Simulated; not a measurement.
# Neighbours in CsMgBr₃, shell by shell

CsMgBr₃ (space group P6₃/mmc, No. 194), a = 7.675 Å and c = 6.521 Å. Cell and atoms were relaxed with r²SCAN.

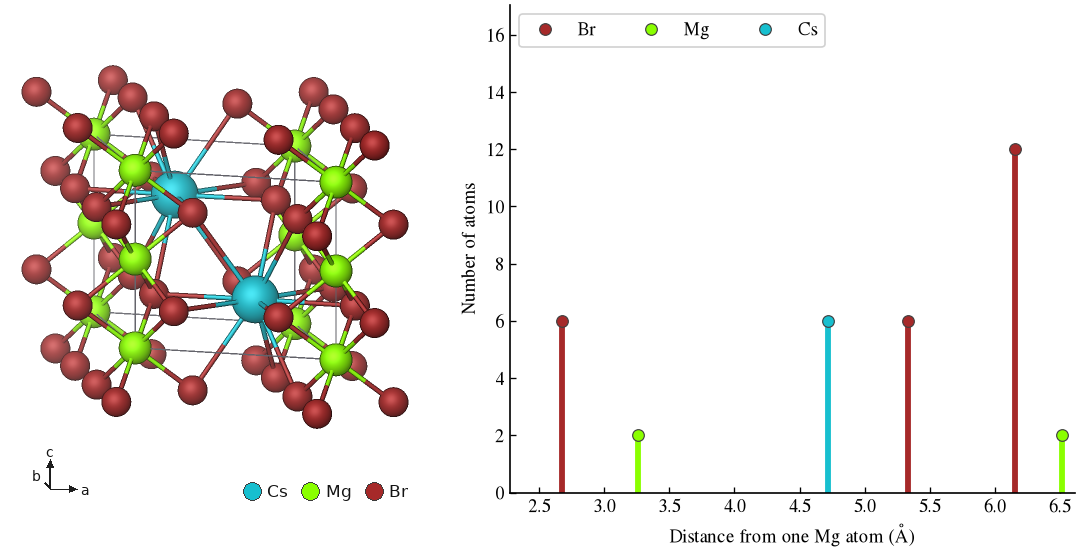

Counting outward from one Mg, the atoms come in shells: 6 Br at 2.67 Å, 2 Mg at 3.26 Å, 6 Cs at 4.72 Å and 6 Br at 5.33 Å. A pair distribution function has its peaks at these distances, each broadened by the atoms' motion. The nearest other Mg atoms lie 3.26 Å away, 1.22 times as far as the first shell.

| distance (Å) | element | atoms |
| --- | --- | --- |
| 2.674 | Br | 6 |
| 3.261 | Mg | 2 |
| 4.721 | Cs | 6 |
| 5.330 | Br | 6 |
| 6.154 | Br | 12 |
| 6.521 | Mg | 2 |

Run time: 87 s on 1 thread of Arm Neoverse V1, shared host (cell relaxation, r2SCAN, CsMgBr3, 10 atoms, k-mesh 4×4×4, cutoff 500 eV).
